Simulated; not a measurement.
TaF$_{5}$: field-gradient calculation (part 1 of 2)

TaF$_{5}$ (24 atoms in the cell), computed with DFT, PBE, plane waves, PAW, no spin polarisation.

Some settings of this run were made unusual or wrong on purpose.

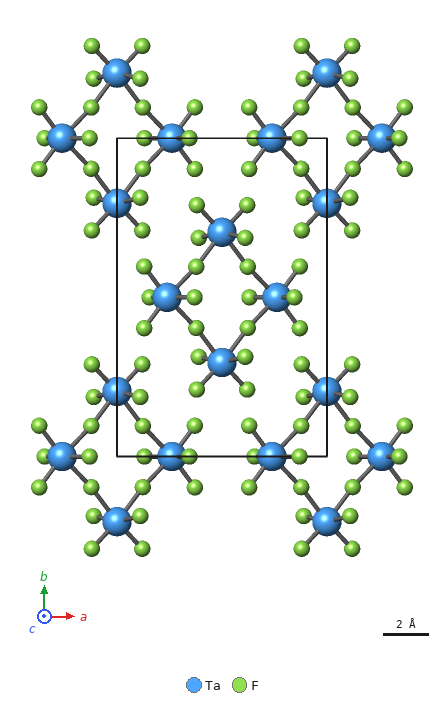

**Figure 1.** The structure (ball-and-stick view of the cell 2 times as large as that of the calculation, set on its symmetry axes, along the c axis).

Input file
```yaml
crystal:
  lattice:
    - [4.7731, -7.1839, 0.0]
    - [4.7731, 7.1839, 0.0]
    - [-0.6189414497, 0.0, 4.9790776497]
  atoms:
    - { symbol: Ta, position: [0.2618553429, 0.2618553429, 0.2398433626] }
    - { symbol: Ta, position: [0.7381446571, 0.7381446571, 0.7601566374] }
    - { symbol: Ta, position: [0.795545046, 0.204454954, 0.5] }
    - { symbol: Ta, position: [0.204454954, 0.795545046, 0.5] }
    - { symbol: F, position: [0.3448474213, 0.3448474213, 0.6009292874] }
    - { symbol: F, position: [0.6551525787, 0.6551525787, 0.3990707126] }
    - { symbol: F, position: [0.1305761772, 0.1305761772, 0.930568018] }
    - { symbol: F, position: [0.8694238228, 0.8694238228, 0.069431982] }
    - { symbol: F, position: [0.8303907257, 0.4096775362, 0.3710488292] }
    - { symbol: F, position: [0.5903224638, 0.1696092743, 0.6289511708] }
    - { symbol: F, position: [0.1696092743, 0.5903224638, 0.6289511708] }
    - { symbol: F, position: [0.4096775362, 0.8303907257, 0.3710488292] }
    - { symbol: F, position: [0.0266216631, 0.2188592129, 0.3779908738] }
    - { symbol: F, position: [0.7811407871, 0.9733783369, 0.6220091262] }
    - { symbol: F, position: [0.9733783369, 0.7811407871, 0.6220091262] }
    - { symbol: F, position: [0.2188592129, 0.0266216631, 0.3779908738] }
    - { symbol: F, position: [0.2737442866, 0.4675605564, 0.1389583227] }
    - { symbol: F, position: [0.5324394436, 0.7262557134, 0.8610416773] }
    - { symbol: F, position: [0.7262557134, 0.5324394436, 0.8610416773] }
    - { symbol: F, position: [0.4675605564, 0.2737442866, 0.1389583227] }
    - { symbol: F, position: [0.9239371147, 0.2977728733, 0.8322181642] }
    - { symbol: F, position: [0.7022271267, 0.0760628853, 0.1677818358] }
    - { symbol: F, position: [0.0760628853, 0.7022271267, 0.1677818358] }
    - { symbol: F, position: [0.2977728733, 0.9239371147, 0.8322181642] }
kpoints:
  mp_grid: { grid: [3, 3, 4] }
scf:
  occupations: { method: fermi_dirac, width: 0.02 }
  max_iter: 50
hamiltonian:
  xc: pbe
  pseudopotentials: { kind: paw }
output:
  forces: true
  stress: true
  populations: true
  efg: { quadrupole_moments_barn: { Ta: 3.17 }, contact_densities: true }
basis:
  ecutwfc: "50 eV"
```

Machine: 1 thread of Arm Neoverse V1, 24 GiB of memory available, shared host.

Launch command:
```bash
dft run input.yaml --threads 1 --pin off --max-ram 3072MiB --backend cpu --events-out ev --progress --plain --runs-dir out
```

What the program printed
```
Warning: basis.ecutwfc = 50 eV is below the records' recommended 420 eV, and the density's cutoff is lower with it unless basis.ecutrho_ratio is high enough to keep the records' density cutoff: compare with a run at a higher cutoff
Ta: output.efg is read without spin–orbit coupling, which moves field gradients at and beside such atoms by some per cent and up to a factor of two; PAW files take it under magnetization.noncollinear and magnetization.spin_orbit
Engine: dft, aarch64-unknown-linux-gnu
Pseudopotentials: kind: paw
Pseudopotential: Ta, paw, valence charge 13, recommended cutoff 420 eV (normal), Ta.paw
Pseudopotential: F, paw, valence charge 7, recommended cutoff 420 eV (normal), F.paw
Functional definition: PBE
  parameter kappa = 0.804
  parameter beta = 0.06672455060314922
  exchange = pbe_x(kappa = kappa, mu = beta*pi^2/3)
  correlation = pbe_c(beta = beta)
Crystal: 24 atoms, lattice volume = 341.460 Å³
Basis set: ecut = 50 eV, 263 PW (Γ), exchange–correlation on 40×40×24 points (8 copies of the dense FFT grid, shifted against one another)
Bands: 120, of which v1, the nominal top of the filled ones, is band 96 counted from 1 (95 counted from 0)
Symmetry: 4 space group operations
Space group: C2/m (ITA 12), of the structure as read, at distance tolerance 7.0e-5 Å
k-points: 14 of 36
Non-local potential: Ta, projectors of the file, l = 0: 3, l = 1: 2, l = 2: 2, l = 3: 1
Non-local potential: F, projectors of the file, l = 0: 2, l = 1: 2, l = 2: 1
PAW form: soft (Blöchl's): semilocal exchange-correlation on the pseudo side does not see the compensation charge
PAW one-centre angular grid: Ta, 590 points (default); XC on 64 Gauss nodes
PAW one-centre angular grid: F, 110 points (default); XC on 64 Gauss nodes
Initial density: superposition of atomic densities (neutral atoms: chi_scale 0, normalization atom), corrected by the library's trained network
Initial wavefunctions: pseudopotential atomic-orbital guess
Functional: x = pbe(κ = 0.804, μ = 0.2195149727645171), c = pbe(β = 0.06672455060314922)
SCF iter   1: F=—  HF=-53405.886921 eV  |F-HF|=—  |Δ(HF+E_count)|=         —  Δρ=1.17e0  dr2=3.32e3  ethr=1.77e-3  ⟨swp⟩=1.0  Hψ=3841  notcnv=0
preconditioner: auto → LDOS  [metal: Δε(μ)=0.021 eV  Ē_g=13.181 eV  σ=0.020 eV  W_gap=0.26  n_scr=80 (ndim 8)  ℏωp=24.9 eV  f_vac=0.253  D(μ)=10.61/eV (n_scr^D=72)  β→1.0]
SCF iter   2: F=—  HF=-51030.108413 eV  |F-HF|=—  |Δ(HF+E_count)|=    2.38e3  Δρ=1.26e-1  dr2=6.88e1  ethr=1.77e-3  ⟨swp⟩=6.1  Hψ=5635  notcnv=0  defer=209
SCF iter   3: F=—  HF=-51000.409672 eV  |F-HF|=—  |Δ(HF+E_count)|=    2.97e1  Δρ=2.61e-2  dr2=4.01e0  ethr=1.77e-3  ⟨swp⟩=4.7  Hψ=3637  notcnv=0  defer=217
SCF iter   4: F=—  HF=-50999.189333 eV  |F-HF|=—  |Δ(HF+E_count)|=    1.22e0  Δρ=7.82e-3  dr2=4.46e-1  ethr=1.77e-3  ⟨swp⟩=2.4  Hψ=2623  notcnv=0  defer=225
SCF iter   5: F=—  HF=-50999.089215 eV  |F-HF|=—  |Δ(HF+E_count)|=   1.00e-1  Δρ=1.90e-3  dr2=3.69e-2  ethr=2.32e-4  ⟨swp⟩=3.9  Hψ=2360  notcnv=0  defer=226
SCF iter   6: F=—  HF=-50999.081002 eV  |F-HF|=—  |Δ(HF+E_count)|=   8.21e-3  Δρ=3.99e-4  dr2=1.44e-3  ethr=1.92e-5  ⟨swp⟩=3.5  Hψ=2354  notcnv=0  defer=227
SCF iter   7: F=—  HF=-50999.080641 eV  |F-HF|=—  |Δ(HF+E_count)|=   3.61e-4  Δρ=1.11e-4  dr2=1.02e-4  ethr=7.50e-7  ⟨swp⟩=2.4  Hψ=2330  notcnv=0  defer=225
SCF iter   8: F=—  HF=-50999.080609 eV  |F-HF|=—  |Δ(HF+E_count)|=   3.19e-5  Δρ=2.80e-5  dr2=9.05e-6  ethr=5.31e-8  ⟨swp⟩=2.1  Hψ=2231  notcnv=0  defer=225
SCF iter   9: F=—  HF=-50999.340931 eV  |F-HF|=—  |Δ(HF+E_count)|=   2.60e-1  Δρ=1.60e-4  dr2=1.18e-4  ethr=4.71e-9  ⟨swp⟩=5.1  Hψ=4425  notcnv=0  defer=225
SCF iter  10: F=—  HF=-50999.340928 eV  |F-HF|=—  |Δ(HF+E_count)|=   3.57e-6  Δρ=1.51e-4  dr2=1.05e-4  ethr=4.71e-9  ⟨swp⟩=1.0  Hψ=1455  notcnv=0  defer=225
SCF iter  11: F=—  HF=-50999.340916 eV  |F-HF|=—  |Δ(HF+E_count)|=   1.16e-5  Δρ=4.81e-5  dr2=1.17e-5  ethr=4.71e-9  ⟨swp⟩=3.0  Hψ=2523  notcnv=0  defer=225
SCF iter  12: F=—  HF=-50999.340915 eV  |F-HF|=—  |Δ(HF+E_count)|=   1.39e-6  Δρ=7.97e-6  dr2=3.80e-7  ethr=4.71e-9  ⟨swp⟩=2.0  Hψ=2141  notcnv=0  defer=225
SCF iter  13: F=-50999.340915 eV  HF=-50999.340915 eV  |F-HF|=1.52e-8  |Δ(HF+E_count)|=   4.12e-8  Δρ=2.87e-6  dr2=4.11e-8  ethr=5.21e-11  ⟨swp⟩=15.1  Hψ=7529  notcnv=0
SCF 1 converged in 13 iterations: F = -50999.340915 eV  dr2 = 4.11e-8
  greatest PAW one-centre occupation: 0.981 electrons in one spin orbital (limit 2), on the Ta atom at site 3 (counted from 0), in its partial waves of l = 0
```

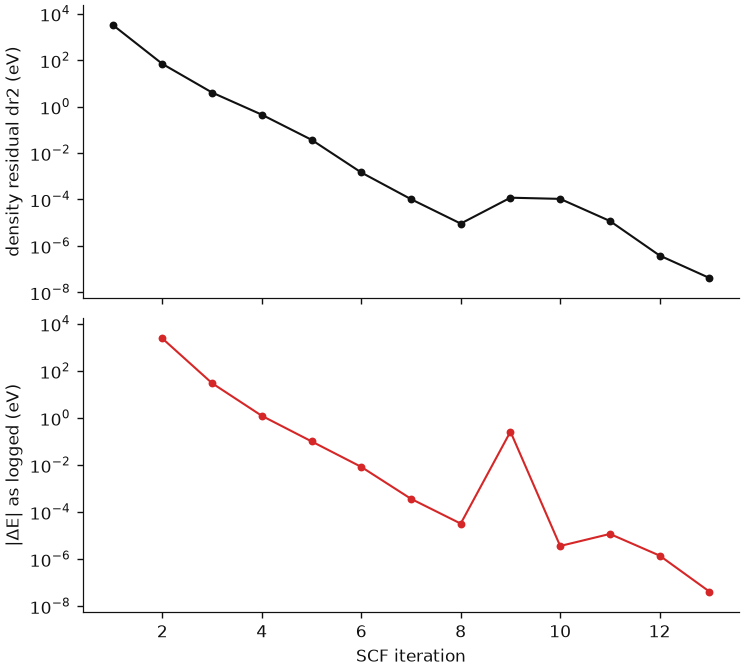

**Figure 2.** Convergence of the self-consistent field: density residual dr2 and size of the energy change against the SCF iteration. The residual comes down, with one marked jump up, by a factor of about 15, at step 9.

```
SCF converged after 13 iterations
Free energy (F): -50999.340915 eV
Harris-Foulkes:  -50999.340915 eV  (|F-HF|=1.52e-8)
Internal energy: -50999.332907 eV  (E = F + TS)
E sigma→0 (E₀):  -50999.336911 eV
Entropy (-TS):   -0.008008 eV (-0.334 meV/atom)
Fermi energy:    16.151091 eV
--- Per-component energies (eV) ---
  E_band       = -1873.074322
  E_kinetic    = 4312.604312
  E_local      = -6881.131115  (includes V_loc(G=0)·N_el)
  E_nonlocal   = 63.131397
  E_hartree    = 1873.141814
  E_xc         = -2383.443190
  E_vxc        = -2805.882061  (∫ρ·V_xc dr)
  E_paw        = -36309.871759  (= ΣΔE_a)
  E_vpaw       = -307.671482  (= ΣTr[D̂ρ^β])
  E_aug_tail   = -0.408087  (compensation charges beyond the density's cutoff)
  E_ewald      = -11673.356280
  E_smearing   = -0.008008  (= −TS)
  E_closure    = 0.000000  (closes the sum)
  Σ components = -50999.340915   (vs F -50999.340915, Δ=0.00e0)
--- Forces (eV/Å), atoms counted from 1 ---
  atom   1  Ta   -30.37482132     0.00000000    14.77614838
  atom   2  Ta    30.37482132     0.00000000   -14.77614838
  atom   3  Ta     0.00000000   -34.82766952     0.00000000
  atom   4  Ta     0.00000000    34.82766952     0.00000000
  atom   5  F      5.53220440     0.00000000    40.46398382
  atom   6  F     -5.53220440     0.00000000   -40.46398382
  atom   7  F    -28.76853063     0.00000000   -33.86882284
  atom   8  F     28.76853063     0.00000000    33.86882284
  atom   9  F     35.08518364    32.87129301   -16.64866883
  atom  10  F    -35.08518364    32.87129301    16.64866883
  atom  11  F    -35.08518364   -32.87129301    16.64866883
  atom  12  F     35.08518364   -32.87129301   -16.64866883
  atom  13  F     -1.93827198    -2.93957397     0.84119387
  atom  14  F      1.93827198    -2.93957397    -0.84119387
  atom  15  F      1.93827198     2.93957397    -0.84119387
  atom  16  F     -1.93827198     2.93957397     0.84119387
  atom  17  F     30.05997254    39.62051130   -12.65310333
  atom  18  F    -30.05997254    39.62051130    12.65310333
  atom  19  F    -30.05997254   -39.62051130    12.65310333
  atom  20  F     30.05997254   -39.62051130   -12.65310333
  atom  21  F     18.49747443   -11.10812050    36.82436073
  atom  22  F    -18.49747443   -11.10812050   -36.82436073
  atom  23  F    -18.49747443    11.10812050   -36.82436073
  atom  24  F     18.49747443    11.10812050    36.82436073
  max |Σ_I F_I| component: 1.42e-14 eV/Å
--- Stress (GPa, compression-positive) ---
    -1315.412552       0.000000      28.246593
        0.000000   -1331.705852       0.000000
       28.246593       0.000000   -1267.513576
  P = ⅓ Tr σ = -1304.8773 GPa (-13048.773 kbar)
```

Timing: the run behind this (24 atoms in its input) took 8.9 s (wall time) on one thread of Arm Neoverse V1. The machine was shared, and the program was a development build.
